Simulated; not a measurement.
System: fcc Au, space group Fm-3m (No. 225), 1 atom in the primitive cell.

```
Au
1.0
     0.00000    2.03500    2.03500
     2.03500    0.00000    2.03500
     2.03500    2.03500    0.00000
Au
1
Direct
  0.00000 0.00000 0.00000
```

Method: PBEsol, PseudoDojo standard (PBEsol files), no spin polarisation, no spin-orbit coupling, 11×11×11 k mesh, 1034 eV cutoff, Fermi-Dirac smearing of 0.05 eV.

What will the band structure look like? The path is Γ–X–W–K–Γ–L–U–W–L–K|U–X.

A metal: 1 band crosses the Fermi level along this path. Bands cross the Fermi level on Γ–X, K–Γ, L–U, W–L and L–K, and not on X–W, W–K, Γ–L, U–W and U–X. At L the nearest levels lie 1.09 eV below and 3.12 eV above the Fermi level.

Spin-orbit coupling is left out, which matters for Au.

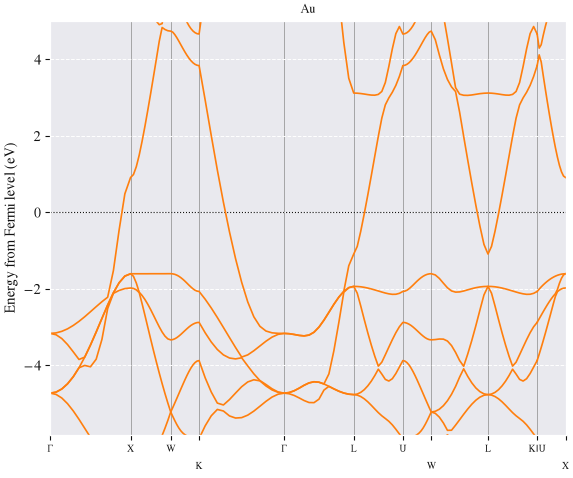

Band structure. Energies are counted from the Fermi level.

The PBEsol band structure behind this took 2 s of wall time on 2 threads of Intel Xeon Platinum 8488C (Sapphire Rapids), with a peak memory of 0.33 GiB. The host was shared with other jobs. The program was a development build.
